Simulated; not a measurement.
# Collinear magnetic orders of MgMnGe, part 2 of 2

Does MgMnGe prefer parallel or opposed moments?

Plane-wave spin-polarised DFT; first run at PBE; each input names its own settings.

So far, largest site moment (μB): step 2 (order 1, typed as ferro ++) 2.46; step 3 (run 2 (antiferro +−)) 2.94.

**4. Run 3 (antiferro q=(0,1/2,0) +−+−)**

Level of this step: PBE; plane-wave spin-polarised DFT, collinear, default PAW files, self-consistent single point.

Wavevectors q are in fractions of the reciprocal vectors of the first cell as typed.

The cell is doubled to 12 atoms to hold this order.

The input, input.yaml:

```yaml
crystal:
  lattice:
    - [3.97, 0.0, 0.0]
    - [0.0, 7.94, 0.0]
    - [0.0, 0.0, 6.552]
  atoms:
    - { symbol: Mg, position: [0.5, 0.0, 0.1623] }
    - { symbol: Mg, position: [0.5, 0.5, 0.1623] }
    - { symbol: Mg, position: [0.0, 0.25, 0.8377] }
    - { symbol: Mg, position: [0.0, 0.75, 0.8377] }
    - { symbol: Mn, position: [0.0, 0.0, 0.5], spin: 3.5 }
    - { symbol: Mn, position: [0.0, 0.5, 0.5], spin: -3.5 }
    - { symbol: Mn, position: [0.5, 0.25, 0.5], spin: 3.5 }
    - { symbol: Mn, position: [0.5, 0.75, 0.5], spin: -3.5 }
    - { symbol: Ge, position: [0.5, 0.0, 0.7483] }
    - { symbol: Ge, position: [0.5, 0.5, 0.7483] }
    - { symbol: Ge, position: [0.0, 0.25, 0.2517] }
    - { symbol: Ge, position: [0.0, 0.75, 0.2517] }
magnetization:
  spin_polarized: true
kpoints:
  mp_grid: { grid: [12, 6, 8] }
hamiltonian:
  xc: pbe
scf:
  occupations: { method: fermi_dirac, width: 0.1 }
  lower_state_search: "off"
checkpoint:
  write: ground.run
  compress: false
  write_wavefunctions: false
  write_every: 100000
```

The run is started by

```console
$ dft run input.yaml --threads 4 --pin off --max-ram 8192MiB --backend cpu --events-out ev --progress --plain --runs-dir out
```

Numbers of over 12 decimals in the logs are rounded to 6 here.

The program printed:

```text
[...]
Crystal: 12 atoms, lattice volume = 206.531 Å³
Basis set: ecut = 420 eV, 4059 PW (Γ)
Bands: 102, of which v1, the nominal top of the filled ones, is band 78 counted from 1 (77 counted from 0)
Symmetry: 4 space group operations
[...]
k-points: 182 of 576
[...]
Starting moments: Σ|m| = 14 μB on 4 of 12 sites
[...]
Free energy (F): -40472.697565 eV
[...]
Internal energy: -40472.463711 eV  (E = F + TS)
E sigma→0 (E₀):  -40472.580638 eV
Entropy (-TS):   -0.233854 eV (-19.488 meV/atom)
Fermi energy:    10.620931 eV
[...]
[key lines of the parts left out:]
SCF converged after 13 iterations
Magnetization: 0.0000 μB (78.0000 up, 78.0000 down)
```

The job ended after 34 s (4 threads of Intel Xeon 6975P-C (Granite Rapids), shared host; peak memory 3.8 GiB; 2.3 min of CPU time).

Site moment by atom:

```tsv
atom	site moment (μB)
Mg1	-0.01
Mg2	0.01
Mg3	-0.01
Mg4	0.01
Mn5	2.79
Mn6	-2.79
Mn7	2.79
Mn8	-2.79
Ge9	-0.04
Ge10	0.04
Ge11	-0.04
Ge12	0.04
```

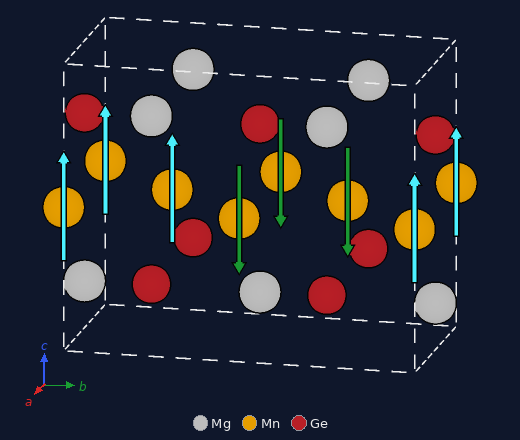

Site moment as arrows, the longest 2.79 μB. Up and down stand for the sign. Arrows give size and sign along the axis of quantisation, drawn up and down the page. The two directions have two colours. Some periodic images of atoms are drawn too.

The run ends antiferromagnetic, with moments up to 2.79 μB, 3.03 meV an atom below the first run in free energy.

**5. Start 4: antiferro q=(1/2,1/2,0) +−+−**

A self-consistent run from these starting moments shows which magnetic state they lead to.

The cell is doubled to 12 atoms to hold this order.

This run holds the same structure in another cell (a 3.970 → 7.940 Å, b 7.940 → 5.614 Å, γ 90.0 → 45.0°).

input.yaml, the sections that differ from step 4:

```yaml
crystal:
  lattice:
    - [7.94, 0.0, 0.0]
    - [3.97, 3.97, 0.0]
    - [0.0, 0.0, 6.552]
  atoms:
    - { symbol: Mg, position: [0.25, 0.0, 0.1623] }
    - { symbol: Mg, position: [0.75, 0.0, 0.1623] }
    - { symbol: Mg, position: [0.75, 0.5, 0.8377] }
    - { symbol: Mg, position: [0.25, 0.5, 0.8377] }
    - { symbol: Mn, position: [0.0, 0.0, 0.5], spin: 3.5 }
    - { symbol: Mn, position: [0.5, 0.0, 0.5], spin: -3.5 }
    - { symbol: Mn, position: [0.0, 0.5, 0.5], spin: 3.5 }
    - { symbol: Mn, position: [0.5, 0.5, 0.5], spin: -3.5 }
    - { symbol: Ge, position: [0.25, 0.0, 0.7483] }
    - { symbol: Ge, position: [0.75, 0.0, 0.7483] }
    - { symbol: Ge, position: [0.75, 0.5, 0.2517] }
    - { symbol: Ge, position: [0.25, 0.5, 0.2517] }
kpoints:
  mp_grid: { grid: [6, 12, 8] }
# magnetization, hamiltonian, scf, checkpoint: as in step 4
```

The program printed:

```text
[...]
Crystal: 12 atoms, lattice volume = 206.531 Å³
Basis set: ecut = 420 eV, 4081 PW (Γ)
Bands: 102, of which v1, the nominal top of the filled ones, is band 78 counted from 1 (77 counted from 0)
Symmetry: 8 space group operations
[...]
k-points: 125 of 576
[...]
Starting moments: Σ|m| = 14 μB on 4 of 12 sites
[...]
Free energy (F): -40472.405267 eV
[...]
Internal energy: -40472.099456 eV  (E = F + TS)
E sigma→0 (E₀):  -40472.252362 eV
Entropy (-TS):   -0.305811 eV (-25.484 meV/atom)
Fermi energy:    10.684337 eV
[...]
[key lines of the parts left out:]
SCF converged after 15 iterations
Magnetization: 0.0000 μB (78.0000 up, 78.0000 down)
```

The job ended after 24 s (4 threads; peak memory 2.9 GiB; 95 s of CPU time).

The run ends antiferromagnetic, with moments up to 2.70 μB, 21.3 meV an atom above the first run in free energy.

**6. The states side by side**

Lowest of the starts tried; no proof of the ground state. Ranking, by row:

```tsv
typed order	final state	order kept	energy over the lowest (meV an atom)	energy (meV a magnetic atom)	largest moment (μB)	net moment (μB a cell)	atoms
antiferro +-	antiferromagnetic	yes	0	0	2.944	0	6
antiferro q=(0,1/2,0) +-+-	antiferromagnetic	yes	13.8	41.39	2.794	0	12
ferro ++	ferromagnetic	yes	16.83	50.48	2.457	4.732	6
antiferro q=(1/2,1/2,0) +-+-	antiferromagnetic	yes	38.16	114.5	2.703	0	12
```

**7. Against a Heisenberg model**

Couplings from a run on the lowest state (constrained moments), the nearest shells, then any above a tenth of the largest J:

```tsv
pair	distance (Å)	mean J (meV)	range within the shell (meV)
Mn–Mn	2.81	15.5	0
Mn–Mn	3.97	-6.80	0
Mn–Mn	5.61	18.6	0
Mn–Mn	6.28	4.40	0
Mn–Mn	6.55	-1.06	0
Mn–Mn	7.13	-0.239	0
Mn–Mn	7.66	1.40	0
Mn–Mn	7.94	4.03	0
Mn–Mn	8.42	2.36	0
```

With E = −Σ J e·e over ordered pairs, summed pair by pair out to 11.57 Å, the orders cost (meV a magnetic atom):

```tsv
typed order	self-consistent	from the couplings
antiferro +-	0.0	0.0
antiferro q=(0,1/2,0) +-+-	41.4	24.3
ferro ++	50.5	-202.5
antiferro q=(1/2,1/2,0) +-+-	114.5	-148.4
```

**8. Summary of results**

```
lowest state found                : antiferromagnetic (typed antiferro +−)
largest site moment in that state : 2.94 μB
net moment a cell in that state   : 0 μB
next state                        : antiferromagnetic, 41.4 meV a magnetic atom higher
```

Of the runs that finished, the antiferromagnetic state from the start «antiferro +−» lies lowest, with moments up to 2.94 μB, 41 meV a magnetic atom below the next, another antiferromagnetic state. A coupling run on the lowest state with moments reads a negative rotation (-401 meV a cell at q = (0.00, 0.00, 0.25) of its cell, a point of a coarse mesh), so another order, collinear or not, may lie lower; for orders in the ranking the self-consistent energies outweigh this reading. The couplings rank the orders otherwise than the self-consistent runs; why was not tested.

**Limits.** Only free energies at a smearing of 0.1 eV are compared; with states at the Fermi level the differences shift at zero width. Only 4 distinct end states were reached, which is no proof of the ground state: further patterns and wavevectors are not in the ranking. The cell is a database entry; whether it is the phase that this substance takes at low temperature was not checked, so the results belong to this structure alone. The program's own search for lower states was off in the run that this rests on.

[Logs and program files are shortened in this print: banners, set-up blocks, solver, clock and traceback lines can be left out without a mark of their own.]

[Logs are printed without paths, hosts, clocks, repeated set-up lines and the standing remarks that a program may print on its own settings, such as how far it seeks lower states.]

[Hosts, paths, dates, database ids (printed as entryN), source tags and the programs' standing remarks are cut or masked in the printed files.]

[Where a cell is said to come from a database of computed structures, the database is the Materials Project.]
